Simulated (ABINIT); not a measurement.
# GeS (Pnma): modes at Γ and the response to a field, part 2 of 2

Which modes does GeS (Pnma) have at the zone centre?

ABINIT 10.8.3; DFT LDA, scalar-relativistic, plane waves, HGH norm-conserving pseudopotentials.

So far. Step 3 (Relaxation): The volume changes by -7.7 % in this run and stands -7.7 % from the first cell. Step 4 (Self-consistent run for the response): The cell stands at -0.81 GPa: the relaxation ran with a smoothed and higher cutoff and on another k mesh. The relaxed cell has a, b, c = 10.196, 3.625, 4.104 Å (conventional setting).

## 6. Linear response at Γ

The derivative of the wavefunctions by k comes first, since the response to a field is built on it; then the field and the displacements that symmetry doesn't supply are solved at q = 0.

It reads the wavefunctions written in step 4.

The input, dfpt_gamma.abi:

```
ndtset 2

# common to the responses
getwfk_filepath "gso_WFK"
kptopt 2
nqpt 1
qpt 0.0 0.0 0.0
asr 0
chneut 0

# d/dk
rfelfd1 2
rfdir1 1 1 1
iscf1 -3
tolwfr1 1.0d-20

# displacements, field
rfphon2 1
rfatpol2 1 8
rfdir2 1 1 1
rfelfd2 3
getddk2 1
tolvrs2 1.0d-10
prtwf2 0

# basis, mesh and filling
ecut 24.0
ixc 7
ngkpt 2 8 6
nshiftk 1
shiftk 0.5 0.5 0.5
istwfk *1
occopt 1
nband 20
nstep 100
diemac 9.0
prtebands 0
prtgsr 0
useylm 1

# cell and atoms
acell 3*1.0 Angstrom
rprim 
    10.19602273 0.0 0.0
    0.0 3.625425609 0.0
    0.0 0.0 4.10422963
ntypat 2
znucl 32 16
natom 8
typat 1 1 1 1 2 2 2 2
xred 
    0.1196403445 0.25 0.1180797724
    0.3803596555 0.75 0.6180797724
    0.6196403445 0.25 0.3819202276
    0.8803596555 0.75 0.8819202276
    0.8521140283 0.25 0.4978855108
    0.6478859717 0.75 -0.0021144892
    0.3521140283 0.25 1.0021144892
    0.1478859717 0.75 0.5021144892
pp_dirpath "./pseudo"
pseudos "Ge.hgh, S.hgh"
```

Started as:

```bash
$ OMP_NUM_THREADS=1 mpirun -n 16 abinit dfpt_gamma.abi > dfpt_gamma.log
```

Numbers of over 12 decimals in the logs are rounded to 6 here.

dfpt_gamma.abo, the main output file:

```text
[banners, grids, parts of the stress and lines that vanish by symmetry left out]
- input  file    -> dfpt_gamma.abi
- output file    -> dfpt_gamma.abo
- root for input  files -> dfpt_gammai
[...]
DATASET    1 : space group Pn m a (# 62); Bravais oP (primitive ortho.)
[...]
nfft =      103680          nkpt =          48
[...]
DATASET    2 : space group Pn m a (# 62); Bravais oP (primitive ortho.)
[...]
nfft =      103680          nkpt =          48
[...]
== DATASET  1 ==================================================================
[...]
cutoff_energies: {ecut:  24.0, pawecutdg:  -1.0, }
[...]
Exchange-correlation functional for the present dataset will be:
  LDA: Perdew-Wang 92 LSD fit to Ceperley-Alder data - ixc=7
[...]
- 16.00000   6.00000     10605                znucl, zion, pspdat
[...]
Perturbation : derivative vs k along direction   1
[...]
-ETOT  1  -3.913166     -3.913E+00 1.789E-02 0.000E+00
 ETOT  2  -3.931914     -1.875E-02 4.908E-04 0.000E+00
 ETOT  3  -3.932250     -3.356E-04 3.241E-05 0.000E+00
 ETOT  4  -3.932262     -1.236E-05 1.656E-06 0.000E+00
 ETOT  5  -3.932263     -6.276E-07 1.515E-07 0.000E+00
[...]
At SCF step   17   max residual=  9.99E-21 < tolwfr=  1.00E-20 =>converged.
[...]
Perturbation : derivative vs k along direction   2
[...]
-ETOT  1  -32.654152173514     -3.265E+01 1.519E-01 0.000E+00
[...]
At SCF step   17   max residual=  9.90E-21 < tolwfr=  1.00E-20 =>converged.
[...]
Perturbation : derivative vs k along direction   3
[...]
-ETOT  1  -25.381214727832     -2.538E+01 2.009E-01 0.000E+00
[...]
At SCF step   18   max residual=  9.96E-21 < tolwfr=  1.00E-20 =>converged.
[...]
1        1       2.0619539009    0.0000000000
     1        2       0.0000000000    0.0000000000
     1        3       0.0000000000    0.0000000000
     2        1       0.0000000000    0.0000000000
     2        2       2.4948366019    0.0000000000
     2        3       0.0000000000    0.0000000000
     3        1       0.0000000000    0.0000000000
     3        2       0.0000000000    0.0000000000
     3        3       2.3428059303    0.0000000000
[...]
== DATASET  2 ==================================================================
[...]
cutoff_energies: {ecut:  24.0, pawecutdg:  -1.0, }
[...]
Exchange-correlation functional for the present dataset will be:
  LDA: Perdew-Wang 92 LSD fit to Ceperley-Alder data - ixc=7
[...]
Perturbation : displacement of atom   1   along direction   1
[...]
-ETOT  1   3953.4054989523      3.154E+03 5.206E+00 4.898E+07
[...]
At SCF step   16       vres2   =  6.50E-11 < tolvrs=  1.00E-10 =>converged.
[...]
Perturbation : displacement of atom   1   along direction   2
[...]
-ETOT  1   12.301705793921     -6.906E+01 1.315E-01 2.221E+04
[...]
At SCF step   10       vres2   =  2.94E-11 < tolvrs=  1.00E-10 =>converged.
[...]
Perturbation : displacement of atom   1   along direction   3
[...]
-ETOT  1   28.779150602975     -8.033E+01 4.639E-01 6.802E+04
[...]
At SCF step   14       vres2   =  2.95E-11 < tolvrs=  1.00E-10 =>converged.
[...]
Perturbation : displacement of atom   5   along direction   1
[...]
-ETOT  1   14117.457018269      1.139E+04 2.256E+01 1.677E+08
[...]
At SCF step   16       vres2   =  2.77E-11 < tolvrs=  1.00E-10 =>converged.
[...]
Perturbation : displacement of atom   5   along direction   2
[...]
-ETOT  1   114.99305678637     -1.844E+02 7.224E-01 1.946E+05
[...]
Perturbation : displacement of atom   5   along direction   3
[...]
-ETOT  1   216.08958854379     -1.804E+02 2.220E+00 4.680E+05
[...]
Perturbation : homogeneous electric field along direction   1
[...]
-ETOT  1  -83.633765864433     -8.363E+01 1.527E+00 3.527E+04
[...]
Perturbation : homogeneous electric field along direction   2
[...]
-ETOT  1  -1089.2517324647     -1.089E+03 2.065E+01 4.223E+04
[...]
At SCF step   10       vres2   =  2.62E-11 < tolvrs=  1.00E-10 =>converged.
[...]
Perturbation : homogeneous electric field along direction   3
[...]
-ETOT  1  -667.60008366410     -6.676E+02 1.747E+01 4.933E+05
[...]
ETOT 12  -768.39838138238      9.095E-13 5.173E-14 2.662E-10
 ETOT 13  -768.39838138238      7.503E-12 2.524E-15 2.278E-12
 At SCF step   13       vres2   =  2.28E-12 < tolvrs=  1.00E-10 =>converged.
[...]
Dielectric tensor, in cartesian coordinates,
[...]
1   10   1   10        12.1985061010        -0.0000000000
   1   10   2   10        -0.0000000000        -0.0000000000
   1   10   3   10        -0.0000000000        -0.0000000000
   2   10   1   10        -0.0000000000        -0.0000000000
   2   10   2   10        17.5405996854        -0.0000000000
   2   10   3   10        -0.0000000000        -0.0000000000
   3   10   1   10        -0.0000000000        -0.0000000000
   3   10   2   10        -0.0000000000        -0.0000000000
   3   10   3   10        15.3707541442        -0.0000000000
  Effective charges, in cartesian coordinates,
[...]
1    1   1   10         3.4054805979         0.0000000000
   2    1   1   10         0.0000000000         0.0000000000
   3    1   1   10        -0.0778774964         0.0000000000
   1    2   1   10         3.4054805979         0.0000000000
   2    2   1   10         0.0000000000         0.0000000000
[...]
Effective charges, in cartesian coordinates,
[...]
2   10   1    8         0.0000000000         0.0000000000
   3   10   1    8        -0.7725544333         0.0000000000
   1   10   2    8         0.0000000000         0.0000000000
   2   10   2    8        -3.6516707651         0.0000000000
   3   10   2    8         0.0000000000         0.0000000000
   1   10   3    8        -0.3624571169         0.0000000000
   2   10   3    8         0.0000000000         0.0000000000
   3   10   3    8        -2.8383528805         0.0000000000
  Phonon wavevector (reduced coordinates) :  0.00000  0.00000  0.00000
 Phonon energies in Hartree :
[...]
Phonon frequencies in cm-1    :
- -2.437957E+00  2.229658E+00  2.408424E+00  5.386039E+01  5.521158E+01
-  8.073862E+01  8.597139E+01  9.094611E+01  1.022000E+02  1.071957E+02
-  1.173079E+02  1.277424E+02  2.001533E+02  2.122168E+02  2.224587E+02
-  2.354772E+02  2.392653E+02  2.436020E+02  2.494080E+02  2.604741E+02
-  2.732092E+02  2.796253E+02  2.820576E+02  3.136107E+02
  Phonon at Gamma, with non-analyticity in the
[...]
Phonon energies in Hartree :
[...]
Phonon frequencies in cm-1    :
-  2.229658E+00  2.408424E+00  1.105335E+01  5.386039E+01  5.521158E+01
-  8.073862E+01  8.597139E+01  9.094611E+01  1.045363E+02  1.071957E+02
-  1.173079E+02  1.277424E+02  2.001533E+02  2.122168E+02  2.354772E+02
-  2.392653E+02  2.436020E+02  2.494080E+02  2.604741E+02  2.732092E+02
-  2.753262E+02  2.820576E+02  3.109198E+02  3.136107E+02
  Phonon at Gamma, with non-analyticity in the
[...]
Phonon energies in Hartree :
[...]
Phonon frequencies in cm-1    :
- -2.437957E+00  2.241967E+00  2.408424E+00  5.386039E+01  5.521158E+01
-  8.073862E+01  8.597139E+01  9.094611E+01  1.022000E+02  1.071957E+02
-  1.173079E+02  1.277424E+02  2.122168E+02  2.224587E+02  2.354772E+02
-  2.392653E+02  2.436020E+02  2.494080E+02  2.604741E+02  2.732092E+02
-  2.796253E+02  2.820576E+02  2.903377E+02  3.136107E+02
  Phonon at Gamma, with non-analyticity in the
[...]
Phonon energies in Hartree :
[...]
Phonon frequencies in cm-1    :
- -2.437957E+00  2.229658E+00  2.435931E+00  5.386039E+01  5.521158E+01
-  8.073862E+01  8.597139E+01  9.094611E+01  1.022000E+02  1.071957E+02
-  1.224787E+02  1.277424E+02  2.001533E+02  2.122168E+02  2.224587E+02
-  2.386860E+02  2.392653E+02  2.436020E+02  2.494080E+02  2.732092E+02
-  2.796253E+02  2.820576E+02  3.127403E+02  3.136107E+02
[...]
fcart2     0.0000000000E+00  0.0000000000E+00  0.0000000000E+00
           strten2     0.0000000000E+00  0.0000000000E+00  0.0000000000E+00
================================================================================
```

The job ended after 2.8 min (16 MPI ranks of Arm Neoverse V1, shared host; 45 min of CPU time).

This step gave:

```
miss of the charge sum rule                                       : 2.005 e
largest acoustic frequency at the zone centre before the sum rule : -2.44 cm⁻¹
highest optical zone-centre mode (no LO-TO term)                  : 313.6 cm⁻¹
lowest optical zone-centre mode                                   : 53.86 cm⁻¹
mean high-frequency dielectric constant                           : 15.04
largest Born charge in size (third of the trace)                  : 3.299 e
```

Born charge (rows field, columns displacement), before the sum rule (e), principal values of the symmetric part by kind of site:

```
atom  atoms with these values    low  middle   high   mean
 Ge1                        4   2.68    3.58   3.64   3.30
  S5                        4  -3.65   -3.44  -2.30  -3.13
```

In full for Ge1:

```
 3.41  0.00 -0.08
 0.00  3.64  0.00
-0.64  0.00  2.85
```

High-frequency dielectric tensor:

```
12.20  0.00  0.00
 0.00 17.54  0.00
 0.00  0.00 15.37
```

The acoustic modes at Γ come out as far as 2.4 cm⁻¹ from zero, where they should vanish, a small numerical error; the Born charges miss their sum rule by 2.0 e, too much: mesh or cutoff is short for the field response.

## 7. Modes with the sum rule

anaddb reads the merged derivatives, imposes the acoustic sum rule and charge neutrality, and adds the LO-TO term along chosen directions.

The input, anaddb.abi:

```
ddb_filepath "gamma_DDB"
output_file "anaddb.abo"
outdata_prefix "anaddb"
asr 1
chneut 1
enunit 2
eivec 1
nph1l 1
qph1l 0.0 0.0 0.0 1.0
dieflag 1
nph2l 3
qph2l 
    1.0 0.0 0.0 0.0
    0.0 0.0 1.0 0.0
    1.0 1.0 1.0 0.0
```

The input, mrgddb.in:

```
gamma_DDB
merged
2
dfpt_gammao_DS2_DDB
gso_DDB
```

Started as:

```bash
$ mrgddb < mrgddb.in > mrgddb.log
$ OMP_NUM_THREADS=1 anaddb anaddb.abi > anaddb.log
```

anaddb.abo, the main output file:

```text
[banners, grids, parts of the stress and lines that vanish by symmetry left out]
-outvars_anaddb: echo values of input variables ----------------------

 Flags :
[...]
Dielectric Tensor and Effective Charges
[...]
Effective charge tensors after
[...]
Phonon wavevector (reduced coordinates) :  0.00000  0.00000  0.00000
 Phonon energies in Hartree :
[...]
Phonon energies in meV     :
-  0.000000E+00  0.000000E+00  0.000000E+00  6.672872E+00  6.840799E+00
-  1.001393E+01  1.065795E+01  1.127498E+01  1.266942E+01  1.329064E+01
-  1.454552E+01  1.583651E+01  2.481231E+01  2.630794E+01  2.758481E+01
-  2.919580E+01  2.966129E+01  3.020323E+01  3.091891E+01  3.229535E+01
-  3.387434E+01  3.466585E+01  3.496846E+01  3.888459E+01
 Phonon frequencies in cm-1    :
-  0.000000E+00  0.000000E+00  0.000000E+00  5.382034E+01  5.517476E+01
-  8.076781E+01  8.596214E+01  9.093886E+01  1.021858E+02  1.071962E+02
-  1.173175E+02  1.277300E+02  2.001248E+02  2.121878E+02  2.224865E+02
-  2.354800E+02  2.392344E+02  2.436055E+02  2.493778E+02  2.604796E+02
-  2.732150E+02  2.795989E+02  2.820397E+02  3.136254E+02
 Phonon frequencies in Thz     :
-  0.000000E+00  0.000000E+00  0.000000E+00  1.613493E+00  1.654098E+00
-  2.421358E+00  2.577080E+00  2.726278E+00  3.063452E+00  3.213661E+00
-  3.517091E+00  3.829250E+00  5.999591E+00  6.361231E+00  6.669977E+00
-  7.059513E+00  7.172067E+00  7.303109E+00  7.476159E+00  7.808981E+00
-  8.190780E+00  8.382165E+00  8.455336E+00  9.402251E+00
 Phonon energies in Kelvin  :
-  0.000000E+00  0.000000E+00  0.000000E+00  7.743547E+01  7.938417E+01
-  1.162069E+02  1.236803E+02  1.308407E+02  1.470225E+02  1.542314E+02
[...]
-  3.930954E+02  4.022805E+02  4.057921E+02  4.512369E+02
[...]
-  1  0.00000000E+00  0.00000000E+00  1.14463309E-03
-     0.00000000E+00  0.00000000E+00  0.00000000E+00
-  2  0.00000000E+00  0.00000000E+00  1.14463309E-03
-     0.00000000E+00  0.00000000E+00  0.00000000E+00
-  3  0.00000000E+00  0.00000000E+00  1.14463309E-03
-     0.00000000E+00  0.00000000E+00  0.00000000E+00
-  4  0.00000000E+00  0.00000000E+00  1.14463309E-03
-     0.00000000E+00  0.00000000E+00  0.00000000E+00
-  5  0.00000000E+00  0.00000000E+00  1.14463392E-03
-     0.00000000E+00  0.00000000E+00  0.00000000E+00
-  6  0.00000000E+00  0.00000000E+00  1.14463392E-03
-     0.00000000E+00  0.00000000E+00  0.00000000E+00
-  7  0.00000000E+00  0.00000000E+00  1.14463392E-03
-     0.00000000E+00  0.00000000E+00  0.00000000E+00
-  8  0.00000000E+00  0.00000000E+00  1.14463392E-03
-     0.00000000E+00  0.00000000E+00  0.00000000E+00
[...]
-  1  0.00000000E+00 -1.14463336E-03  0.00000000E+00
-     0.00000000E+00  0.00000000E+00  0.00000000E+00
-  2  0.00000000E+00 -1.14463336E-03  0.00000000E+00
-     0.00000000E+00  0.00000000E+00  0.00000000E+00
[...]
-     0.00000000E+00  0.00000000E+00  0.00000000E+00
[...]
-     0.00000000E+00  0.00000000E+00  0.00000000E+00
[...]
-     0.00000000E+00  0.00000000E+00  0.00000000E+00
[...]
-     0.00000000E+00  0.00000000E+00  0.00000000E+00
[...]
-   1     Real    0.0000E+00  0.0000E+00  0.0000E+00  0.0000E+00  0.0000E+00  0.0000E+00  0.0000E+00
[...]
-   2     Real    0.0000E+00  0.0000E+00  0.0000E+00  0.0000E+00  0.0000E+00  0.0000E+00  0.0000E+00
[...]
-   3     Real    0.0000E+00  0.0000E+00  0.0000E+00  0.0000E+00  0.0000E+00  0.0000E+00  0.0000E+00
[...]
Phonon at Gamma, with non-analyticity in the
[...]
Phonon energies in Hartree :
[...]
Phonon energies in meV     :
[...]
Phonon frequencies in cm-1    :
[...]
Phonon frequencies in Thz     :
[...]
Phonon energies in Kelvin  :
[...]
Phonon at Gamma, with non-analyticity in the
[...]
Phonon energies in Hartree :
[...]
Phonon energies in meV     :
[...]
Phonon frequencies in cm-1    :
[...]
Phonon frequencies in Thz     :
[...]
Phonon energies in Kelvin  :
[...]
-  1.762473E+02  1.837750E+02  2.879349E+02  3.052910E+02  3.201084E+02
-  3.434537E+02  3.442049E+02  3.504940E+02  3.587990E+02  3.930954E+02
[...]
-  2  1.14463322E-03  0.00000000E+00  0.00000000E+00
-     0.00000000E+00  0.00000000E+00  0.00000000E+00
-  3  1.14463322E-03  0.00000000E+00  0.00000000E+00
-     0.00000000E+00  0.00000000E+00  0.00000000E+00
-  4  1.14463322E-03  0.00000000E+00  0.00000000E+00
-     0.00000000E+00  0.00000000E+00  0.00000000E+00
-  5  1.14463362E-03  0.00000000E+00  0.00000000E+00
-     0.00000000E+00  0.00000000E+00  0.00000000E+00
-  6  1.14463362E-03  0.00000000E+00  0.00000000E+00
-     0.00000000E+00  0.00000000E+00  0.00000000E+00
-  7  1.14463362E-03  0.00000000E+00  0.00000000E+00
-     0.00000000E+00  0.00000000E+00  0.00000000E+00
[...]
Phonon at Gamma, with non-analyticity in the
[...]
Phonon energies in Hartree :
[...]
Phonon energies in meV     :
-  0.000000E+00  0.000000E+00  0.000000E+00  6.672872E+00  6.840799E+00
-  1.001393E+01  1.065795E+01  1.127498E+01  1.274434E+01  1.329064E+01
-  1.471299E+01  1.583651E+01  2.613109E+01  2.630794E+01  2.896135E+01
-  2.966129E+01  3.020323E+01  3.056604E+01  3.091891E+01  3.387434E+01
[...]
Phonon frequencies in cm-1    :
[...]
Phonon frequencies in Thz     :
[...]
Phonon energies in Kelvin  :
[...]
-  1.707372E+02  1.837750E+02  3.032387E+02  3.052910E+02  3.360826E+02
-  3.442049E+02  3.504940E+02  3.547042E+02  3.587990E+02  3.930954E+02
[...]
-  7  1.14463350E-03  0.00000000E+00  2.31236066E-07
-     0.00000000E+00  0.00000000E+00  0.00000000E+00
-  8  1.14463353E-03  0.00000000E+00  2.37553653E-07
-     0.00000000E+00  0.00000000E+00  0.00000000E+00
[...]
Direction                     Dielectric constant
[...]
0.00000   0.00000   1.00000     24.83844672
   1.00000   1.00000   1.00000     28.86377804
-
```

Run time: 0.51 s. Hardware: 1 thread.

This step gave:

| Property | Result |
| --- | --- |
| lowest optical zone-centre mode | 53.82 cm⁻¹ |
| mean static dielectric constant | 28.86 |
| highest mode moved by the LO-TO term | 315 cm⁻¹ |

No LO-TO term; unit eigenvectors of the mass-weighted matrix, from anaddb's displacements. The modes at Γ (shares of kinetic energy by element, %):

```
mode  frequency (cm⁻¹)  Ge %  S %
   1               0.0    69   31
   2               0.0    69   31
   3               0.0    69   31
   4              53.8    77   23
   5              55.2    75   25
   6              80.8    75   25
   7              86.0    90   10
   8              90.9    91    9
   9             102.2    82   18
  10             107.2    77   23
  11             117.3    78   22
  12             127.7    82   18
  13             200.1    31   69
  14             212.2    25   75
  15             222.5    30   70
  16             235.5    34   66
  17             239.2    10   90
  18             243.6    33   67
  19             249.4     9   91
  20             260.5    19   81
  21             273.2    13   87
  22             279.6    18   82
  23             282.0    18   82
  24             313.6    25   75
```

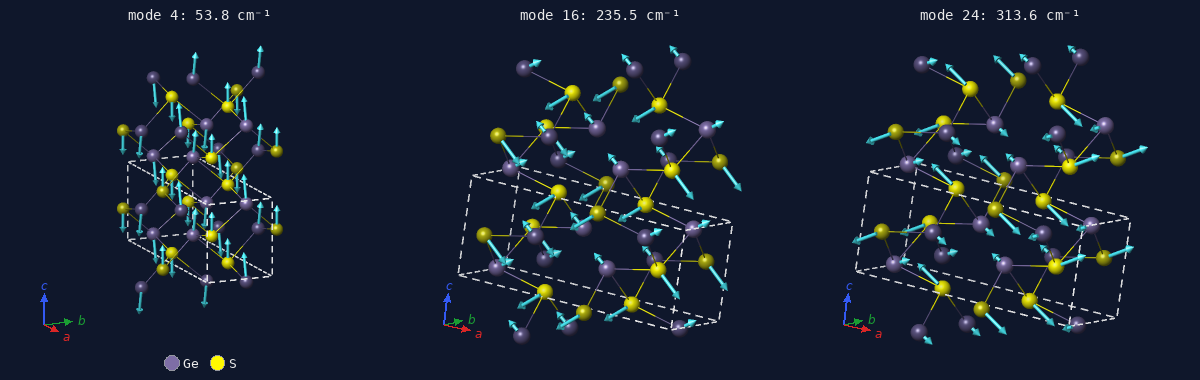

Displacement patterns of modes 4, 16 and 24 at Γ; arrows are exaggerated. 1×1×2 cells are drawn. Some periodic images of atoms are drawn too.

Static dielectric tensor (ions relaxed, fixed cell):

```
24.87  0.00  0.00
 0.00 36.88  0.00
 0.00  0.00 24.84
```

Before neutrality was imposed the Born charges missed it by 2.0 e, so ε₀, the LO modes and the intensities above are not converged in mesh or cutoff.

## 8. What came out

| Property | Result |
| --- | --- |
| space group after relaxation | Pnma |
| volume per atom | 19.0 Å³ |
| highest optical zone-centre mode (no LO-TO term) | 313.6 cm⁻¹ |
| lowest optical zone-centre mode | 53.8 cm⁻¹ |
| highest mode moved by the LO-TO term (probably not converged in the k mesh) | 315 cm⁻¹ |
| mean high-frequency dielectric constant (probably not converged in the k mesh) | 15.0 |
| largest Born charge in size (third of the trace) (probably not converged in the k mesh) | 3.30 e |
| mean static dielectric constant (probably not converged in the k mesh) | 28.9 |
| imaginary optical modes at the zone centre (no q mesh in this session) | none |

What this shows: At the LDA level the optical modes of GeS (Pnma) at the zone centre (no LO-TO term) run from 54 to 314 cm⁻¹. The base run prints -0.81 GPa, mostly the error of a finite basis; the relaxation, with a smoothed and higher cutoff, had brought the cell to rest. Along the directions run, the highest mode that the macroscopic field moves lies at 315 cm⁻¹. Lattice motion raises the mean dielectric constant from 15.04 to 28.86. The Born charges miss their sum rule by 2.0 e, a sign that the k mesh or the cutoff is short for the field response. ε∞, the Born charges and what follows from them are probably not converged in the k mesh. These are harmonic frequencies at zero temperature: anharmonic shifts and linewidths and thermal expansion are left out. The HGH files keep few electrons and have no core correction, which is cheap but rough for Ge. The relaxed cell is 8 % smaller in volume than the measured one, and all results belong to that cell.

[Host names and launcher messages were left out of these logs when they were recorded.]

[Logs are printed without paths, hosts, clocks, repeated set-up lines and the standing remarks that a program may print on its own settings, such as how far it seeks lower states.]

[Hosts, paths, dates, database ids (printed as entryN), source tags and the programs' standing remarks are cut or masked in the printed files.]
